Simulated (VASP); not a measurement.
Dielectric calculation of SiO2 (part 1 of 2)

SiO2 (12 atoms in the cell), computed with Kohn-Sham DFT of a periodic cell, PBEsol, VASP PAW PBE potentials, recommended, no spin polarisation (VASP 6.6.1).

The structure derives from an entry of the Crystallography Open Database. It belongs to a series of runs on one base structure; here: grid = ENCUT=500 k=2x2x2 EDIFF=1e-08 PREC=Accurate LREAL=False SIGMA=0.01.

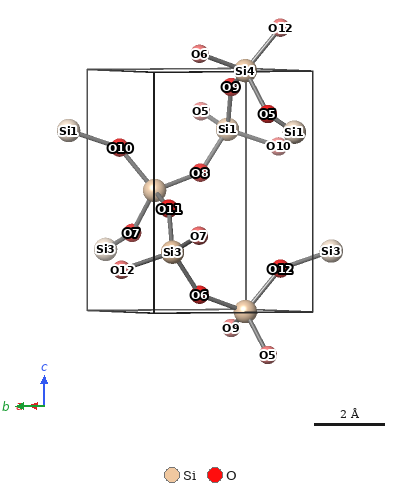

*The input geometry (ball-and-stick view of the cell of the calculation, seen at an oblique angle; neighbours outside the cell are drawn fainter; atoms are numbered from 1 in the order of the input).*

Near neighbours in the crystal (not all of them lie inside the picture): Si has 4 O at 1.60 to 1.61 Å; O has 2 Si at 1.60 to 1.61 Å.

## INCAR
```
SYSTEM = SiO2
  ALGO = Normal
  EDIFF = 1E-8
  ENCUT = 500
  GGA = PS
  ISIF = 2
  ISMEAR = 0
  LASPH = .True.
  LCHARG = .False.
  LEPSILON = .True.
  LREAL = .False.
  LWAVE = .False.
  NELM = 100
  PREC = Accurate
  SIGMA = 0.01
```

## KPOINTS
```
k-points
0
Gamma
  2 2 2
  0 0 0
```

## POSCAR
```
SiO2
1.0
    4.9820000000      0.0000000000      0.0000000000
    0.0000000000      4.9820000000      0.0000000000
    0.0000000000      0.0000000000      6.9630000000
Si O
4 8
Direct
    0.7989700000      0.2010300000      0.7500000000
    0.7010300000      0.7010300000      0.5000000000
    0.2010300000      0.7989700000      0.2500000000
    0.2989700000      0.2989700000      0.0000000000
    0.1034700000      0.2398900000      0.8218700000
    0.2601100000      0.6034700000      0.0718700000
    0.8965300000      0.7601100000      0.3218700000
    0.7398900000      0.3965300000      0.5718700000
    0.6034700000      0.2601100000      0.9281300000
    0.7601100000      0.8965300000      0.6781300000
    0.3965300000      0.7398900000      0.4281300000
    0.2398900000      0.1034700000      0.1781300000
```

Hardware: 1 thread of Intel Xeon (Sapphire Rapids), 360 GiB of memory available, shared host.

Command:
```bash
cat potpaw_PBE.64/Si/POTCAR potpaw_PBE.64/O/POTCAR > POTCAR
mpirun -np 1 vasp_std > vasp.out
```

## OSZICAR
```
N       E                     dE             d eps       ncg     rms          rms(c)
DAV:   1     0.433051821081E+03    0.43305E+03   -0.32804E+04   468   0.145E+03
DAV:   2    -0.779154548362E+02   -0.51097E+03   -0.49845E+03   613   0.342E+02
DAV:   3    -0.110275542295E+03   -0.32360E+02   -0.32259E+02   552   0.961E+01
DAV:   4    -0.110752719558E+03   -0.47718E+00   -0.47634E+00   552   0.125E+01
DAV:   5    -0.110763873308E+03   -0.11154E-01   -0.11151E-01   538   0.184E+00    0.294E+01
DAV:   6    -0.987545592572E+02    0.12009E+02   -0.52490E+01   545   0.346E+01    0.141E+01
DAV:   7    -0.986362177229E+02    0.11834E+00   -0.13157E+00   578   0.523E+00    0.528E+00
DAV:   8    -0.985929567578E+02    0.43261E-01   -0.75012E-02   545   0.187E+00    0.178E+00
DAV:   9    -0.986025037597E+02   -0.95470E-02   -0.29009E-02   545   0.112E+00    0.385E-01
DAV:  10    -0.986069136082E+02   -0.44098E-02   -0.67899E-03   545   0.404E-01    0.115E-01
[... 110 further cycles ...]
RMM:   6    -0.652779640561E+00   -0.40449E-02    0.42857E-04   812   0.121E-01    0.367E-02
RMM:   7    -0.653400896576E+00   -0.62126E-03   -0.73087E-04   825   0.484E-02    0.901E-03
RMM:   8    -0.653873665918E+00   -0.47277E-03   -0.40370E-04   825   0.182E-02    0.485E-03
RMM:   9    -0.653907414449E+00   -0.33749E-04   -0.14936E-04   821   0.550E-03    0.188E-03
RMM:  10    -0.653899896139E+00    0.75183E-05   -0.10433E-04   826   0.232E-03    0.407E-04
RMM:  11    -0.653907067519E+00   -0.71714E-05   -0.10486E-04   829   0.140E-03    0.283E-04
RMM:  12    -0.653908197248E+00   -0.11297E-05   -0.11625E-04   820   0.943E-04    0.645E-05
RMM:  13    -0.653908608299E+00   -0.41105E-06   -0.11218E-04   692   0.782E-04    0.199E-05
RMM:  14    -0.653908514571E+00    0.93728E-07   -0.11698E-04   706   0.777E-04    0.208E-05
RMM:  15    -0.653907941949E+00    0.57262E-06   -0.10144E-04   546   0.759E-04    0.415E-06
```

## Parts of OUTCAR
```
SYSTEM = SiO2
   EDIFF = 1E-8
   ENCUT = 500
   GGA = PS
   ISIF = 2
   ISMEAR = 0
   LASPH = .True.
   LEPSILON = .True.
   LREAL = .False.
   NELM = 100
   PREC = Accurate

 Found      6 irreducible k-points:

 Following reciprocal coordinates:
            Coordinates               Weight
  0.000000  0.000000  0.000000      1.000000
  0.500000  0.000000  0.000000      2.000000
  0.500000  0.500000  0.000000      1.000000
  0.000000  0.000000  0.500000      1.000000
  0.500000  0.000000  0.500000      2.000000
  0.500000  0.500000  0.500000      1.000000
   k-points           NKPTS =      6   k-points in BZ     NKDIM =      6   number of bands    NBANDS=     39
   number of dos      NEDOS =    301   number of ions     NIONS =     12
   total plane-waves  NPLWV =  69984
   dimension x,y,z NGX =    36 NGY =   36 NGZ =   54
   dimension x,y,z NGXF=    72 NGYF=   72 NGZF=  108
   ions per type =               4   8
   NGX,Y,Z   is equivalent  to a cutoff of  12.01, 12.01, 12.89 a.u.
   NGXF,Y,Z  is equivalent  to a cutoff of  24.03, 24.03, 25.79 a.u.
 SYSTEM =  SiO2
   PREC   = accura    normal or accurate (medium, high low for compatibility)
   ISTART =      0    job   : 0-new  1-cont  2-samecut
   ICHARG =      2    charge: 1-file 2-atom 10-const
   ISPIN  =      1    spin polarized calculation?
   LNONCOLLINEAR =      F non collinear calculations
   LSORBIT =      F    spin-orbit coupling
   LASPH  =      T    aspherical Exc in radial PAW
   ENCUT  =  500.0 eV  36.75 Ry    6.06 a.u.   9.08  9.08 12.70*2*pi/ulx,y,z
   NELM   =    100;   NELMIN=  2; NELMDL= -5     # of ELM steps
   EDIFF  = 0.1E-07   stopping-criterion for ELM
   LREAL  =      F    real-space projection
   EDIFFG = 0.1E-06   stopping-criterion for IOM
   NSW    =      0    number of steps for IOM
   IBRION =     -1    ionic relax: 0-MD 1-quasi-New 2-CG
   NFREE  =      0    steps in history (QN), initial steepest desc. (CG)
   ISIF   =      2    stress and relaxation
   ISYM   =      2    0-nonsym 1-usesym 2-fastsym
   POTIM  = 0.5000    time-step for ionic-motion
   TEBEG  =    0.0;   TEEND  =   0.0 temperature during run
   PSTRESS=    0.0 pullay stress
   NELECT =      64.0000    total number of electrons
   NUPDOWN=      -1.0000    fix difference up-down
   EMIN   =  10.00;   EMAX   =-10.00  energy-range for DOS
   EFERMI =   0.00;   METHOD = LEGACY
   ISMEAR =     0;   SIGMA  =   0.01  broadening in eV -4-tet -1-fermi 0-gaus
   EFERMI_NEDOS =   21; number of points for ismear=-14 and -15
   IALGO  =     38    algorithm
   IMIX   =      4    mixing-type and parameters
     AMIX     =   0.40;   BMIX     =  1.00
     AMIX_MAG =   1.60;   BMIX_MAG =  1.00
  volume/ion in A,a.u.               =      14.40        97.19
  Fermi-wavevector in a.u.,A,eV,Ry     =   1.175620  2.221599 18.804365  1.382082
  Thomas-Fermi vector in A             =   2.311997
   LORBIT       =      0    0 simple, 1 ext, 2 COOP (PROOUT), +10 PAW based schemes
   GGA     = PS    functional components
   LHFCALC =     F    Hartree Fock is set to
   AEXX    =    0.0000 exact exchange contribution
   IVDW    =     0    specifies the selected vdW correction
   LEPSILON=     T    determine dielectric tensor
   LRPA    =     F    only Hartree local field effects (RPA)
 non-spin polarized calculation
 Gauss-broadening in eV      SIGMA  =   0.01
  energy-cutoff  :      500.00
  volume of cell :      172.82
 maximum number of plane-waves:      4400
   NGX = 19   NGY = 19   NGZ = 25

--------------------------------------- Ionic step        1  -------------------------------------------

 number of electron      63.9999983 magnetization

 E-fermi :   0.0777     XC(G=0):  -8.5217     alpha+bet : -9.0176

 val. band max:        0.0152117797   @ k =   0.0000   0.0000   0.0000
 cond. band min:       5.7252982767   @ k =   0.0000   0.0000   0.0000
 fundamental gap:      5.7100864970
 Fermi energy:         0.0777234483

 k-point     1 :       0.0000    0.0000    0.0000
  band No.  band energies     occupation
      1     -19.4310      2.00000
      2     -18.5137      2.00000
      3     -18.5137      2.00000
      4     -17.3175      2.00000
      5     -17.2652      2.00000
      6     -17.2623      2.00000
      7     -17.2484      2.00000
      8     -17.2484      2.00000
      9      -9.5812      2.00000
     10      -7.4450      2.00000
     11      -7.4450      2.00000
     12      -5.8549      2.00000
     13      -5.7296      2.00000
     14      -5.7296      2.00000
     15      -5.2280      2.00000
     16      -5.0611      2.00000
     17      -2.9973      2.00000
     18      -2.9768      2.00000
     19      -2.9768      2.00000
     20      -2.4204      2.00000
     21      -2.3351      2.00000
     22      -2.0629      2.00000
     23      -1.8358      2.00000
     24      -1.7915      2.00000
     25      -1.7915      2.00000
     26      -1.3194      2.00000
     27      -1.3194      2.00000
     28      -1.1785      2.00000
     29      -0.6429      2.00000
     30      -0.2491      2.00000
     31      -0.2491      2.00000
     32       0.0152      2.00000
     33       5.7253      0.00000
     34       8.7714      0.00000
     35       8.7714      0.00000
     36       9.1976      0.00000
     37       9.1976      0.00000
     38       9.5973      0.00000
     39       9.8818      0.00000

 k-point     2 :       0.5000    0.0000    0.0000
  band No.  band energies     occupation
      1     -18.9781      2.00000
      2     -18.9781      2.00000
      3     -17.9468      2.00000
      4     -17.9468      2.00000
      5     -17.3293      2.00000
      6     -17.3293      2.00000
      7     -17.2546      2.00000
      8     -17.2546      2.00000
      9      -8.5031      2.00000
     10      -8.5031      2.00000
     11      -6.3909      2.00000
     12      -6.3909      2.00000
     13      -5.4782      2.00000
     14      -5.4782      2.00000
     15      -5.2943      2.00000
     16      -5.2943      2.00000
     17      -3.0715      2.00000
     18      -3.0715      2.00000
     19      -2.6836      2.00000
     20      -2.6836      2.00000
     21      -2.2545      2.00000
     22      -2.2545      2.00000
     23      -2.0109      2.00000
     24      -2.0109      2.00000
     25      -1.6185      2.00000
     26      -1.6185      2.00000
     27      -1.0179      2.00000
     28      -1.0179      2.00000
     29      -0.6423      2.00000
     30      -0.6423      2.00000
     31      -0.4547      2.00000
     32      -0.4547      2.00000
     33       7.7620      0.00000
     34       7.7620      0.00000
     35       9.2267      0.00000
     36       9.2267      0.00000
     37       9.7508      0.00000
     38       9.7516      0.00000
     39       9.9160      0.00000

 k-point     3 :       0.5000    0.5000    0.0000
  band No.  band energies     occupation
      1     -18.4838      2.00000
      2     -18.4838      2.00000
      3     -18.4698      2.00000
      4     -18.4698      2.00000
      5     -17.3320      2.00000
      6     -17.3320      2.00000
      7     -17.3236      2.00000
      8     -17.3236      2.00000
      9      -7.5362      2.00000
     10      -7.5362      2.00000
     11      -7.4212      2.00000
     12      -7.4212      2.00000
     13      -5.1391      2.00000
     14      -5.1391      2.00000
     15      -4.9957      2.00000
     16      -4.9957      2.00000
     17      -3.0286      2.00000
     18      -3.0286      2.00000
     19      -2.8655      2.00000
     20      -2.8655      2.00000
     21      -2.5199      2.00000
     22      -2.5199      2.00000
     23      -2.3188      2.00000
     24      -2.3188      2.00000
     25      -1.3666      2.00000
     26      -1.3666      2.00000
     27      -1.3357      2.00000
     28      -1.3357      2.00000
     29      -0.5906      2.00000
     30      -0.5906      2.00000
     31      -0.5436      2.00000
     32      -0.5436      2.00000
     33       8.7162      0.00000
     34       8.7162      0.00000
     35       8.8537      0.00000
     36       8.8537      0.00000
     37       9.8156      0.00000
     38       9.8158      0.00000
     39      10.2187      0.00000

 k-point     4 :       0.0000    0.0000    0.5000
  band No.  band energies     occupation
      1     -19.1801      2.00000
      2     -19.1801      2.00000
      3     -17.7146      2.00000
      4     -17.7146      2.00000
      5     -17.2583      2.00000
      6     -17.2583      2.00000
      7     -17.2540      2.00000
      8     -17.2540      2.00000
      9      -8.9085      2.00000
     10      -8.9085      2.00000
     11      -6.2317      2.00000
     12      -6.2317      2.00000
     13      -5.5436      2.00000
     14      -5.5436      2.00000
     15      -5.4030      2.00000
     16      -5.4030      2.00000
     17      -2.8965      2.00000
     18      -2.8965      2.00000
     19      -2.5409      2.00000
     20      -2.5409      2.00000
     21      -2.1088      2.00000
     22      -2.1088      2.00000
     23      -1.9473      2.00000
     24      -1.9473      2.00000
     25      -1.9440      2.00000
     26      -1.9440      2.00000
     27      -0.7708      2.00000
     28      -0.7708      2.00000
     29      -0.4957      2.00000
     30      -0.4957      2.00000
     31      -0.3826      2.00000
     32      -0.3826      2.00000
     33       6.9597      0.00000
     34       6.9597      0.00000
     35       9.3709      0.00000
     36       9.3709      0.00000
     37       9.5665      0.00000
     38       9.5665      0.00000
     39      10.3155      0.00000
```
